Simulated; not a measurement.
## Nb3Te4 (P6_3/m): relaxation for a chemical potential

A reference phase for chemical potentials: Nb3Te4 (P6_3/m).

Program: an electronic-structure code. Level of theory: plane-wave PAW DFT, PBEsol; relaxation of a reference phase for chemical potentials; PAW set soft_1. Results are calculated unless marked as measured.

### Step 1. The structure

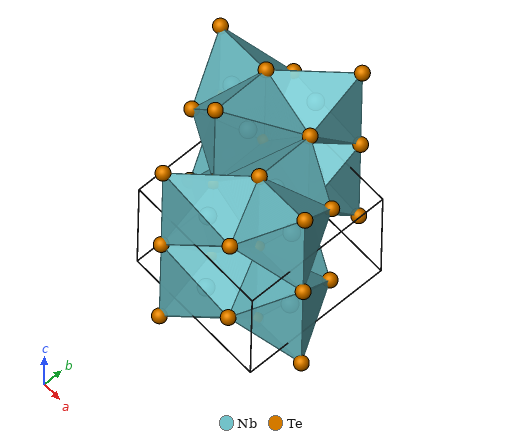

The starting structure, seen slightly off an axis (niobium teal, tellurium orange). 1×1×2 cells are drawn. Some periodic images of atoms are drawn too.

### Step 2. Reference phase

Lattice and positions are set free, within the symmetry that the program keeps.

Input file pbesol/input.yaml:

```yaml
crystal:
  lattice:
    - [10.8387401, 0.0, 0.0]
    - [-5.41937, 9.3866243, 0.0]
    - [0.0, 0.0, 3.672244]
  atoms:
    - { symbol: Nb, position: [0.48828408, 0.10075142, 0.25] }
    - { symbol: Nb, position: [0.38753266, 0.48828408, 0.75] }
    - { symbol: Nb, position: [0.10075142, 0.61246734, 0.75] }
    - { symbol: Nb, position: [0.89924858, 0.38753266, 0.25] }
    - { symbol: Nb, position: [0.61246734, 0.51171592, 0.25] }
    - { symbol: Nb, position: [0.51171592, 0.89924858, 0.75] }
    - { symbol: Te, position: [0.66666667, 0.33333333, 0.75] }
    - { symbol: Te, position: [0.33333333, 0.66666667, 0.25] }
    - { symbol: Te, position: [0.33806003, 0.27401934, 0.25] }
    - { symbol: Te, position: [0.06404069, 0.33806003, 0.75] }
    - { symbol: Te, position: [0.27401934, 0.93595931, 0.75] }
    - { symbol: Te, position: [0.72598066, 0.06404069, 0.25] }
    - { symbol: Te, position: [0.93595931, 0.66193997, 0.25] }
    - { symbol: Te, position: [0.66193997, 0.72598066, 0.75] }
basis:
  ecutwfc: 420
  xc_grid: 2
hamiltonian:
  xc: pbesol
  pseudopotentials: { kind: paw, paw: { folder: soft_1 }, xc_functional: pbe }
kpoints:
  mp_grid: { grid: [4, 4, 11] }
scf:
  occupations: { method: fermi_dirac, width: 0.05 }
  max_iter: 150
output:
  forces: true
  stress: true
relax:
  f_tol: 0.01
  max_steps: 60
  cell: {}
checkpoint:
  write: "../pbesol.run"
  compress: false
  write_wavefunctions: false
  write_every: 100000
```

The run is started by

```sh
dft run input.yaml --threads 4 --pin off --max-ram 7536MiB --backend cpu --events-out ev --progress --plain --runs-dir out
```

Numbers of over 12 decimals in the logs are rounded to 6 here.

What it wrote:

```text
[... repeated set-up lines and file paths are left out, and long positions are rounded to six places ...]
Engine: dft, aarch64-unknown-linux-gnu
Pseudopotentials: kind: paw
Pseudopotential: Nb, paw, valence charge 13, recommended cutoff 420 eV (normal), soft_1/Nb.paw
Pseudopotential: Te, paw, valence charge 16, recommended cutoff 420 eV (normal), soft_1/Te.paw
Functional definition: PBEsol
  exchange = pbesol_x
  correlation = pbesol_c
Crystal: 14 atoms, lattice volume = 373.611 Å³
Basis set: ecut = 420 eV, 7261 PW (Γ), exchange–correlation on 150×150×50 points (8 copies of the dense FFT grid, shifted against one another)
Bands: 124, of which v1, the nominal top of the filled ones, is band 103 counted from 1 (102 counted from 0)
Symmetry: 12 space group operations
Space group: P63/m (ITA 176), of the structure as read, at distance tolerance 7.2e-5 Å
k-points: 24 of 176
Non-local potential: Nb, projectors of the file, l = 0: 3, l = 1: 2, l = 2: 2, l = 3: 1
Non-local potential: Te, projectors of the file, l = 0: 2, l = 1: 2, l = 2: 2, l = 3: 1
PAW form: soft (Blöchl's): semilocal exchange-correlation on the pseudo side does not see the compensation charge
PAW frozen core: Nb, regenerated for the run's functional, and the local potential with it (the file was generated under x = pbe(κ = 0.804, μ = 0.219515), c = pbe(β = 0.066725))
PAW frozen core: Te, regenerated for the run's functional, and the local potential with it (the file was generated under x = pbe(κ = 0.804, μ = 0.219515), c = pbe(β = 0.066725))
PAW one-centre angular grid: Nb, 590 points (default); XC on 64 Gauss nodes
PAW one-centre angular grid: Te, 590 points (default); XC on 64 Gauss nodes
Initial density: superposition of atomic densities (chi_scale 0.1, normalization cell, long waves kept (reshape's long-wave potential 0.27 eV rms))
Initial wavefunctions: pseudopotential atomic-orbital guess
Functional: x = pbesol(κ = 0.804, μ = 0.123457), c = pbesol(β = 0.046)
SCF iter   1: F=—  HF=-82198.807097 eV  |F-HF|=—  |Δ(HF+E_count)|=         —  Δρ=4.44e-2  dr2=3.26e1  ethr=3.10e-3  ⟨swp⟩=7.2  Hψ=12960  notcnv=0
preconditioner: auto → LDOS  [metal: Δε(μ)=0.011 eV  Ē_g=6.535 eV  σ=0.050 eV  W_gap=0.06  n_scr=116 (ndim 8)  ℏωp=17.0 eV  f_vac=0.085  D(μ)=8.13/eV (n_scr^D=44)  β→1.0]
SCF iter   2: F=—  HF=-82197.946010 eV  |F-HF|=—  |Δ(HF+E_count)|=   8.61e-1  Δρ=4.18e-2  dr2=2.96e1  ethr=3.10e-3  ⟨swp⟩=4.9  Hψ=7634  notcnv=0  defer=251
SCF iter   3: F=—  HF=-82192.542097 eV  |F-HF|=—  |Δ(HF+E_count)|=    5.40e0  Δρ=7.61e-3  dr2=4.18e-1  ethr=3.10e-3  ⟨swp⟩=4.0  Hψ=6309  notcnv=0  defer=194
SCF iter   4: F=—  HF=-82192.431625 eV  |F-HF|=—  |Δ(HF+E_count)|=   1.10e-1  Δρ=2.02e-3  dr2=1.34e-2  ethr=2.03e-4  ⟨swp⟩=3.0  Hψ=5433  notcnv=0  defer=186
SCF iter   5: F=—  HF=-82192.431150 eV  |F-HF|=—  |Δ(HF+E_count)|=   4.75e-4  Δρ=6.14e-4  dr2=1.82e-3  ethr=6.50e-6  ⟨swp⟩=2.0  Hψ=4885  notcnv=0  defer=186
SCF iter   6: F=—  HF=-82192.430884 eV  |F-HF|=—  |Δ(HF+E_count)|=   2.66e-4  Δρ=1.67e-4  dr2=1.21e-4  ethr=8.84e-7  ⟨swp⟩=2.0  Hψ=4885  notcnv=0  defer=186
SCF iter   7: F=—  HF=-82192.430880 eV  |F-HF|=—  |Δ(HF+E_count)|=   4.07e-6  Δρ=4.53e-5  dr2=4.14e-6  ethr=5.85e-8  ⟨swp⟩=3.0  Hψ=5772  notcnv=0  defer=186
SCF iter   8: F=—  HF=-82192.430883 eV  |F-HF|=—  |Δ(HF+E_count)|=   3.06e-6  Δρ=7.56e-6  dr2=2.45e-7  ethr=2.01e-9  ⟨swp⟩=3.0  Hψ=5218  notcnv=0  defer=186
SCF iter   9: F=-82192.430883 eV  HF=-82192.430883 eV  |F-HF|=8.18e-9  |Δ(HF+E_count)|=   3.38e-8  Δρ=2.02e-6  dr2=1.48e-8  ethr=4.85e-11  ⟨swp⟩=5.0  Hψ=10098  notcnv=0
SCF 1 converged in 9 iterations: F = -82192.430883 eV  dr2 = 1.48e-8
  greatest PAW one-centre occupation: 0.998 electrons in one spin orbital (limit 2), on the Te atom at site 11 (counted from 0), in its partial waves of l = 2
relax step   1: F+E_penalty+E_count = -82192.43088327 eV  Δ(F+E_penalty+E_count) = +0.000e0 eV  max|allowed force component| = 2.951e-1 eV/Å  Δτ_max = 0.0000 Å  P = -4.031 GPa  Ω = 373.611 Å³  (9 SCF iters, dr2 threshold 1.00e-7 eV, accepted)
[... the SCF cycles and remarks between the steps are left out from here to the last step ...]
relax step   2: F+E_penalty+E_count = -82192.31328263 eV  Δ(F+E_penalty+E_count) = +1.176e-1 eV  max|allowed force component| = 5.826e-1 eV/Å  Δτ_max = 0.0518 Å  P = +6.480 GPa  Ω = 334.197 Å³  energy of the carried Pulay correction = +7.322e-3 eV  (7 SCF iters, dr2 threshold 1.40e-6 eV, rejected (line search))
relax step   3: F+E_penalty+E_count = -82192.70773261 eV  Δ(F+E_penalty+E_count) = -2.768e-1 eV  max|allowed force component| = 6.141e-2 eV/Å  Δτ_max = 0.0256 Å  P = -0.473 GPa  Ω = 356.617 Å³  energy of the carried Pulay correction = +3.000e-3 eV  (10 SCF iters, accepted)
relax step   4: F+E_penalty+E_count = -82192.71425924 eV  Δ(F+E_penalty+E_count) = -6.527e-3 eV  max|allowed force component| = 2.540e-2 eV/Å  Δτ_max = 0.0125 Å  P = -0.041 GPa  Ω = 353.844 Å³  energy of the carried Pulay correction = +3.511e-3 eV  (5 SCF iters, dr2 threshold 6.60e-7 eV, accepted)
relax step   5: F+E_penalty+E_count = -82192.71457415 eV  Δ(F+E_penalty+E_count) = -3.149e-4 eV  max|allowed force component| = 1.543e-2 eV/Å  Δτ_max = 0.0045 Å  P = +0.021 GPa  Ω = 353.738 Å³  energy of the carried Pulay correction = +3.531e-3 eV  (5 SCF iters, dr2 threshold 4.03e-8 eV, accepted)
relax step   6: F+E_penalty+E_count = -82192.71464846 eV  Δ(F+E_penalty+E_count) = -7.431e-5 eV  max|allowed force component| = 2.751e-3 eV/Å  Δτ_max = 0.0011 Å  P = -0.003 GPa  Ω = 353.860 Å³  energy of the carried Pulay correction = +3.508e-3 eV  (5 SCF iters, dr2 threshold 1.49e-8 eV, accepted)
Basis set: ecut = 420 eV, 6847 PW (Γ), exchange–correlation on 144×144×50 points (8 copies of the dense FFT grid, shifted against one another)
Initial wavefunctions: pseudopotential atomic-orbital guess (no wavefunctions were taken with the density)
iter 1 solved again at ethr=1.34e-7 eV; its pass at ethr=3.10e-3 eV (dr2=2.77e-4 eV) is discarded
SCF iter   1: F=—  HF=-82192.711097 eV  |F-HF|=—  |Δ(HF+E_count)|=         —  Δρ=5.50e-5  dr2=2.19e-6  ethr=1.34e-7  ⟨swp⟩=4.1  Hψ=20792  notcnv=0
SCF iter   2: F=—  HF=-82192.711099 eV  |F-HF|=—  |Δ(HF+E_count)|=   2.46e-6  Δρ=1.50e-5  dr2=9.13e-7  ethr=1.06e-9  ⟨swp⟩=2.2  Hψ=5431  notcnv=0
SCF iter   3: F=—  HF=-82192.711099 eV  |F-HF|=—  |Δ(HF+E_count)|=   3.81e-7  Δρ=4.98e-6  dr2=2.53e-7  ethr=4.43e-10  ⟨swp⟩=2.0  Hψ=5315  notcnv=0
SCF iter   4: F=—  HF=-82192.711099 eV  |F-HF|=—  |Δ(HF+E_count)|=   4.09e-8  Δρ=1.27e-6  dr2=3.96e-9  ethr=1.23e-10  ⟨swp⟩=2.0  Hψ=3776  notcnv=0
SCF iter   5: F=—  HF=-82192.711099 eV  |F-HF|=—  |Δ(HF+E_count)|=   1.00e-9  Δρ=2.84e-7  dr2=2.64e-10  ethr=1.92e-12  ⟨swp⟩=2.0  Hψ=5332  notcnv=0
SCF iter   6: F=-82192.711099 eV  HF=-82192.711099 eV  |F-HF|=0.00e0  |Δ(HF+E_count)|=  1.46e-11  Δρ=4.87e-8  dr2=1.07e-11  ethr=1.00e-12  ⟨swp⟩=5.0  Hψ=10141  notcnv=0
SCF 7 converged in 6 iterations: F = -82192.711099 eV  dr2 = 1.07e-11
relax step   7: F+E_penalty+E_count = -82192.71109869 eV  Δ(F+E_penalty+E_count) = +3.550e-3 eV  max|allowed force component| = 2.794e-3 eV/Å  Δτ_max = 0.0000 Å  P = -0.004 GPa  Ω = 353.860 Å³  stress off target by 6.67e-3 GPa  SCF on the basis re-selected at this cell (its energy is not comparable with the rows above)  (6 SCF iters)
basis re-selected at this cell: Δ(F+E_penalty+E_count) = +3.550e-3 eV, ΔP = -0.000 GPa vs the last step (what re-selecting the basis moved, of the pressure what is left beyond the Pulay correction that the steps carried, after the strain that the cell walked [...]
SCF converged after 6 iterations
Free energy (F): -82192.711099 eV
Harris-Foulkes:  -82192.711099 eV  (|F-HF|=0.00e0)
Internal energy: -82192.657314 eV  (E = F + TS)
E sigma→0 (E₀):  -82192.684206 eV
Entropy (-TS):   -0.053785 eV (-3.842 meV/atom)
Fermi energy:    12.588449 eV
--- Per-component energies (eV) ---
  E_band       = -2517.261412
  E_kinetic    = 3629.865032
  E_local      = -21788.156657  (includes V_loc(G=0)·N_el)
  E_nonlocal   = 1140.039378
  E_hartree    = 10215.974869
  E_xc         = -1963.350488
  E_vxc        = -2021.191833  (∫ρ·V_xc dr)
  E_paw        = -54923.990559  (= ΣΔE_a)
  E_vpaw       = -3909.767861  (= ΣTr[D̂ρ^β])
  E_aug_tail   = 0.000929  (compensation charges beyond the density's cutoff)
  E_ewald      = -18507.170564
  E_core_change = 4.130747  (= ΣΔE_core)
  E_smearing   = -0.053785  (= −TS)
  E_closure    = -0.000000  (closes the sum)
  Σ components = -82192.711099   (vs F -82192.711099, Δ=0.00e0)
--- Forces (eV/Å), atoms counted from 1 ---
  atom   1  Nb    -0.00176775    -0.00220518    -0.00000000
  atom   2  Nb     0.00102587    -0.00263351     0.00000000
  atom   3  Nb    -0.00279362     0.00042832    -0.00000000
  atom   4  Nb     0.00279362    -0.00042832     0.00000000
  atom   5  Nb    -0.00102587     0.00263351    -0.00000000
  atom   6  Nb     0.00176775     0.00220518     0.00000000
  atom   7  Te    -0.00000000     0.00000000    -0.00000000
  atom   8  Te     0.00000000    -0.00000000     0.00000000
  atom   9  Te    -0.00088505    -0.00142608    -0.00000000
  atom  10  Te     0.00079250    -0.00147952    -0.00000000
  atom  11  Te    -0.00167755     0.00005343    -0.00000000
  atom  12  Te     0.00167755    -0.00005343     0.00000000
  atom  13  Te    -0.00079250     0.00147952     0.00000000
  atom  14  Te     0.00088505     0.00142608     0.00000000
  max |Σ_I F_I| component: 3.04e-18 eV/Å
--- Stress (GPa, compression-positive) ---
       -0.006669       0.000000       0.000000
       -0.000000      -0.006669       0.000000
        0.000000       0.000000       0.002276
  P = ⅓ Tr σ = -0.0037 GPa (-0.037 kbar)
--- Relaxed structure (6 steps of the walk, 5 accepted, 1 SCFs on fresh bases) ---
  F+E_penalty+E_count = -82192.71109869 eV   max|allowed force component| = 2.794e-3 eV/Å   (the final SCF, on the basis selected at the relaxed cell)
  cell:  # Å, volume = 353.8595 Å³
    - [10.664374, -2.8403112690357735e-8, 0]
    - [-5.332187, 9.235619, -1.3106045981911418e-17]
    - [0, -5.127359653624994e-18, 3.592771]
  atoms:
    - { symbol: Nb, position: [0.488820, 0.103037, 0.25] }
    - { symbol: Nb, position: [0.385782, 0.488820, 0.75] }
    - { symbol: Nb, position: [0.103037, 0.614218, 0.75] }
    - { symbol: Nb, position: [0.896963, 0.385782, 0.25] }
    - { symbol: Nb, position: [0.614218, 0.511180, 0.25] }
    - { symbol: Nb, position: [0.511180, 0.896963, 0.75] }
    - { symbol: Te, position: [0.666667, 0.333333, 0.75] }
    - { symbol: Te, position: [0.333333, 0.666667, 0.25] }
    - { symbol: Te, position: [0.338370, 0.271137, 0.25] }
    - { symbol: Te, position: [0.067233, 0.338370, 0.75] }
    - { symbol: Te, position: [0.271137, 0.932767, 0.75] }
    - { symbol: Te, position: [0.728863, 0.067233, 0.25] }
    - { symbol: Te, position: [0.932767, 0.661630, 0.25] }
    - { symbol: Te, position: [0.661630, 0.728863, 0.75] }
```

The job ended after 4.6 min (4 threads of Arm Neoverse N1, shared host; peak memory 1.6 GiB).

Step by step:

```csv
step,energy less that of the first step (eV),largest force component (eV/Å),pressure (GPa),volume (Å³)
1,0.0000,0.2951,-4.03,373.61
2,0.1176,0.5826,6.48,334.20
3,-0.2769,0.0614,-0.47,356.62
4,-0.2834,0.0254,-0.04,353.84
5,-0.2837,0.0154,0.02,353.74
6,-0.2838,0.0028,0.00,353.86
7*,-0.2802,0.0028,0.00,353.86
```

Relaxation steps marked * repeat the geometry before them on a plane-wave basis chosen anew for their cell, so energy and pressure can jump there. Relaxation step 2 was tried and not accepted.

The run keeps the 12 symmetry operations that it works with, so distortions that break them were not tested.

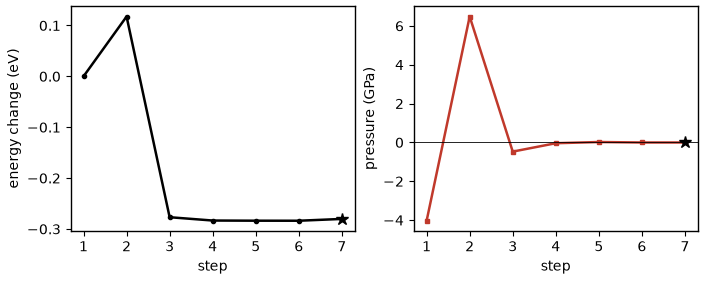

Energy and pressure along the relaxation. Stars mark steps on a basis chosen anew.

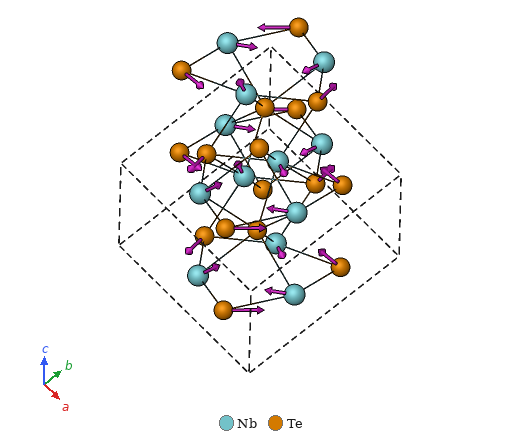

Displacements in the relaxation, exaggerated, measured against the changing cell; the longest in the cell stands for 0.03 Å. 1×1×2 cells are drawn.

```csv
"conventional cell, symmetrised",before,after,change
a (Å),10.839,10.664,-1.6 %
b (Å),10.839,10.664,-1.6 %
c (Å),3.672,3.593,-2.2 %
volume (Å³/atom),26.69,25.28,-5.3 %
```

The atoms that moved most (Å, as changes of fractional coordinates times the final cell):

```csv
atom,dx,dy,dz,length
Te13,-0.032,-0.003,0.000,0.033
Te11,-0.014,-0.029,0.000,0.033
Te12,0.014,0.029,0.000,0.033
Te10,0.032,0.003,0.000,0.033
Te9,0.019,-0.027,0.000,0.033
Te14,-0.019,0.027,0.000,0.033
Nb1,-0.006,0.021,0.000,0.022
Nb5,0.022,-0.005,0.000,0.022
```

Final coordinates:

```xyz
14
Lattice="10.6644 0.0000 0.0000 -5.3322 9.2356 0.0000 0.0000 0.0000 3.5928" Properties=species:S:1:pos:R:3 pbc="T T T"
Nb    4.6635    0.9516    0.8982
Nb    1.5076    4.5146    2.6946
Nb   -2.1763    5.6727    2.6946
Nb    7.5085    3.5629    0.8982
Nb    3.8245    4.7211    0.8982
Nb    0.6686    8.2840    2.6946
Te    5.3322    3.0785    2.6946
Te    0.0000    6.1571    0.8982
Te    2.1627    2.5041    0.8982
Te   -1.0873    3.1251    2.6946
Te   -2.0822    8.6147    2.6946
Te    7.4144    0.6209    0.8982
Te    6.4194    6.1106    0.8982
Te    3.1694    6.7315    2.6946
```

This step gave:

```yaml
energy_per_atom_on_the_program_s_zero: -5870.9060 eV
```

The relaxation ends with a largest force component of 0.0028 eV/Å and a pressure of 0.00 GPa.

### Step 3. Outcome

```yaml
formation_energy_from_nb_bcc_and_te_trigonal_tellurium: -0.498 eV/atom
volume_per_atom_start_and_end: 26.69 and 25.28 Å³
cell_vectors_at_the_end_lengths: 10.664, 10.664, 3.593 Å
```

What this shows: The cell shrank by 5.3 % in volume. From the first step to the last the energy fell by 0.280 eV, across changes of basis, and the largest move was 0.033 Å (Te13 and 5 other atoms alike). The energy per atom is on the program's own zero and has a meaning only in differences between runs alike.

[Logs are printed without paths, hosts, clocks, repeated set-up lines and the standing remarks that a program may print on its own settings, such as how far it seeks lower states.]

[Elemental Th, Pa, Ac and Ra were run at their measured lattice, without relaxation.]

[Hosts, paths, dates, database ids (printed as entryN), source tags and the programs' standing remarks are cut or masked in the printed files.]
